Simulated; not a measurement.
**CH8O2Si2: reading failed and doubtful runs**

3 inputs were typed for CH8O2Si2. Each is run as it stands; the log then has to tell whether the result can be used.

The runs use an electronic-structure code, Gaussian basis; the settings change from run to run.

## Step 1: The molecule

The geometry comes from an earlier relaxation with PBE0-D4 in a triple-zeta def2 set; it is a stationary point, not always the lowest conformer.

SMILES `C[Si](O)(O)[SiH3]`, 13 atoms, charge 0, spin multiplicity 1.

Atoms are counted from 1 here; the program's logs count them from 0.

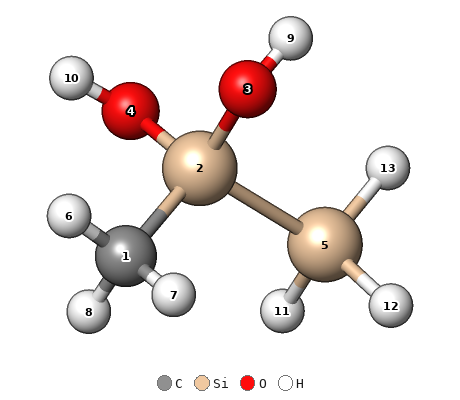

The geometry (carbon grey, silicon light orange, oxygen red, hydrogen white); atoms are numbered from 1 in the order of the file.

Coordinates:

```xyz
13
charge 0, multiplicity 1
C    -1.56173    0.83714    0.34949
Si    0.22721    0.36319    0.19150
O     0.79361    0.37204    1.74366
O     1.06516    1.41324   -0.76820
Si    0.58396   -1.72029   -0.82915
H    -1.65779    1.81478    0.83140
H    -2.10148    0.11040    0.96105
H    -2.04163    0.88778   -0.63042
H     1.70952    0.12137    1.87472
H     1.00465    2.34854   -0.56288
H     0.16164   -1.71233   -2.25641
H    -0.18901   -2.78005   -0.12235
H     2.02639   -2.09062   -0.76753
```

## Step 2: Input 1

Input file in.yaml:

```yaml
crystal:
  periodic: [false, false, false]
  atoms:
    - {symbol: C, position_ang: [-1.526530, 0.842498, 0.353472]}
    - {symbol: Si, position_ang: [0.220407, 0.366325, 0.182577]}
    - {symbol: O, position_ang: [0.800741, 0.389434, 1.655917]}
    - {symbol: O, position_ang: [1.081102, 1.355822, -0.760208]}
    - {symbol: Si, position_ang: [0.588341, -1.751865, -0.848980]}
    - {symbol: H, position_ang: [-1.727753, 1.759277, 0.871753]}
    - {symbol: H, position_ang: [-2.074689, 0.137977, 0.951588]}
    - {symbol: H, position_ang: [-2.034249, 0.910417, -0.600573]}
    - {symbol: H, position_ang: [1.741046, 0.115037, 1.888530]}
    - {symbol: H, position_ang: [0.964026, 2.358827, -0.600234]}
    - {symbol: H, position_ang: [0.158310, -1.704903, -2.256908]}
    - {symbol: H, position_ang: [-0.161300, -2.796268, -0.093217]}
    - {symbol: H, position_ang: [2.032609, -2.091945, -0.764349]}
basis:
  gaussian: {orbitals: def2-mTZVPP, final_grid: {core_spheres: 1, valence_spheres: 1, degree: 5}}
hamiltonian: {xc: {name: PBE}}
```

Run with:

```console
$ dft run in.yaml --threads 4 --pin off --events-out ev --progress --plain --max-ram 10444MiB
```

Output:

```text
Functional definition: PBE
  name "PBE"
  cite "Perdew, Burke & Ernzerhof, Phys. Rev. Lett. 77, 3865 (1996) doi:10.1103/PhysRevLett.77.3865"
  parent pbe
  parameter kappa = 0.804
  parameter beta = 0.06672455060314922
  exchange = pbe_x(kappa = kappa, mu = beta*pi^2/3)
  correlation = pbe_c(beta = beta)
1438 factors; their error is unknown
mean field evaluation 1: about -20990.0036 eV, gradient 9.8e1 eV
mean field evaluation 2: about -20936.6640 eV, gradient 1.8e2 eV
mean field evaluation 4: about -21006.8248 eV, gradient 1.4e1 eV
mean field evaluation 8: about -21007.2754 eV, gradient 1.1e-1 eV
mean field evaluation 16: about -20978.0442 eV, gradient 1.1e-1 eV
mean field -20978.04422191 eV, -770.9289057260 hartree, gradient 4.0e-5 eV, S^2 0.000000; 0 other end points of the search recorded, 0 dependent functions left out
reference -20978.04438898 eV, -770.9289118659 hartree; 29, 29 occupied and 132, 132 virtual orbitals, 1438 factors
Total energy: -20978.04438898 eV, -770.9289118659 hartree
```

It took 1.1 s on 4 threads of Intel Xeon Platinum 8488C, shared host.

What is wrong: The run converged, but a converged run isn't a right one. The integration grid is far too coarse. Its coordinates are also moved off the relaxed structure (shortest distance 1.01 Å, against 0.96 Å), and have to be restored too. Its energy carries the error of the grid. Fix: drop final_grid and take the default grid.

## Step 3: Input 2

Input file in.yaml:

```yaml
crystal:
  periodic: [false, false, false]
  atoms:
    - {symbol: C, position_ang: [-1.952159, 1.046428, 0.436867]}
    - {symbol: Si, position_ang: [0.284011, 0.453994, 0.239375]}
    - {symbol: O, position_ang: [0.992017, 0.465056, 2.179576]}
    - {symbol: O, position_ang: [1.331450, 1.766552, -0.960247]}
    - {symbol: Si, position_ang: [0.729943, -2.150363, -1.036432]}
    - {symbol: H, position_ang: [-2.072242, 2.268477, 1.039253]}
    - {symbol: H, position_ang: [-2.626849, 0.137998, 1.201319]}
    - {symbol: H, position_ang: [-2.552033, 1.109726, -0.788028]}
    - {symbol: H, position_ang: [2.136896, 0.151709, 2.343404]}
    - {symbol: H, position_ang: [1.255814, 2.935672, -0.703598]}
    - {symbol: H, position_ang: [0.202048, -2.140414, -2.820516]}
    - {symbol: H, position_ang: [-0.236265, -3.475058, -0.152937]}
    - {symbol: H, position_ang: [2.532992, -2.613276, -0.959410]}
basis:
  gaussian: {orbitals: "6-31++G**", point_charges: [{charge: 2.00, position_ang: [5.430, -0.310, 0.777]}]}
magnetization: {spin_polarized: true, initial_magnetization: 3}
hamiltonian: {xc: {name: RPBE}}
```

The command is unchanged.

Output:

```text
Error: a molecule whose nuclei and cores have a total charge of 58 cannot have a net charge of 0 together with 3 unpaired electrons
```

Run time: 0.05 s. Hardware: 4 threads of Intel Xeon Platinum 8488C, shared host.

**Diagnosis.** The program refused the input. The number of unpaired electrons doesn't fit the electron count. Its coordinates are also moved off the relaxed structure (shortest distance 1.20 Å, against 0.96 Å), and have to be restored too. Cure: make charge and initial_magnetization agree: an even electron count takes an even number of unpaired electrons, and remove the point charge.

## Step 4: Input 3

Input file in.yaml:

```yaml
crystal:
  periodic: [false, false, false]
  atoms:
    - {symbol: C, position_ang: [-1.561727, 0.837142, 0.349494]}
    - {symbol: Si, position_ang: [0.227209, 0.363195, 0.191500]}
    - {symbol: O, position_ang: [0.793613, 0.372044, 1.743661]}
    - {symbol: O, position_ang: [1.065160, 1.413241, -0.768198]}
    - {symbol: Si, position_ang: [0.583955, -1.720290, -0.829146]}
    - {symbol: H, position_ang: [-1.657793, 1.814781, 0.831402]}
    - {symbol: H, position_ang: [-2.101479, 0.110399, 0.961055]}
    - {symbol: H, position_ang: [-2.041627, 0.887781, -0.630422]}
    - {symbol: H, position_ang: [1.709517, 0.121367, 1.874723]}
    - {symbol: H, position_ang: [1.004651, 2.348537, -0.562878]}
    - {symbol: H, position_ang: [0.161639, -1.712331, -2.256413]}
    - {symbol: H, position_ang: [-0.189012, -2.780047, -0.122349]}
    - {symbol: H, position_ang: [2.026394, -2.090621, -0.767528]}
basis:
  gaussian: {orbitals: def2-SVP, final_grid: {core_spheres: 8, valence_spheres: 7, degree: 23}}
hamiltonian: {xc: {name: HF}}
correlation: {active_space: {window: {electrons: 6, orbitals: 2}}}
scf: {lower_state_search: off}
```

Same command.

Output:

```text
Functional definition: HF
  name "HF"
  cite "Fock, Z. Phys. 61, 126 (1930) doi:10.1007/BF01340294"
  parent pbe
  exchange = exact_x
  correlation = 0
these checks for a lower state are left out or cut short: stability, starts, cluster_reference, orbital_swaps, neighbouring_geometries, increment
1152 factors; integrals over basis functions are off by at most 1.2e-3 eV
mean field evaluation 1: about -20945.0063 eV, gradient 4.6e1 eV
mean field evaluation 2: about -20945.0080 eV, gradient 4.6e1 eV
mean field evaluation 4: about -20949.5678 eV, gradient 3.6e0 eV
mean field evaluation 8: about -20949.6187 eV, gradient 1.5e-4 eV
mean field -20949.61869921 eV, -769.8842870345 hartree, gradient 1.9e-6 eV, S^2 0.000000; 0 other end points of the search recorded, 0 dependent functions left out
reference -20949.61869921 eV, -769.8842870345 hartree; 29, 29 occupied and 89, 89 virtual orbitals, 1152 factors
Error: 6 electrons in 2 orbitals form no window around the highest filled level of the reference
```

Wall time 0.45 s (4 threads of Intel Xeon Platinum 8488C, shared host).

Diagnosis: It ended in an error. The active space doesn't fit the electrons. Cure: choose a window whose electrons and orbitals fit the reference.

## Step 5: How the tries ended

```csv
input,level,ended,cause,time
1,PBE/def2-mTZVPP,converged,the integration grid is far too coarse,1.1 s
2,RPBE/6-31++G**,refused,the number of unpaired electrons doesn't fit the electron count,0.05 s
3,HF/def2-SVP,stopped by an error,the active space doesn't fit the electrons,0.45 s
```

1 converged, 1 refused, 1 stopped by an error. A refusal costs next to no computing time. The dangerous case is the input that converges on a wrong geometry, charge, spin, basis or grid: often only a look at the input shows it.
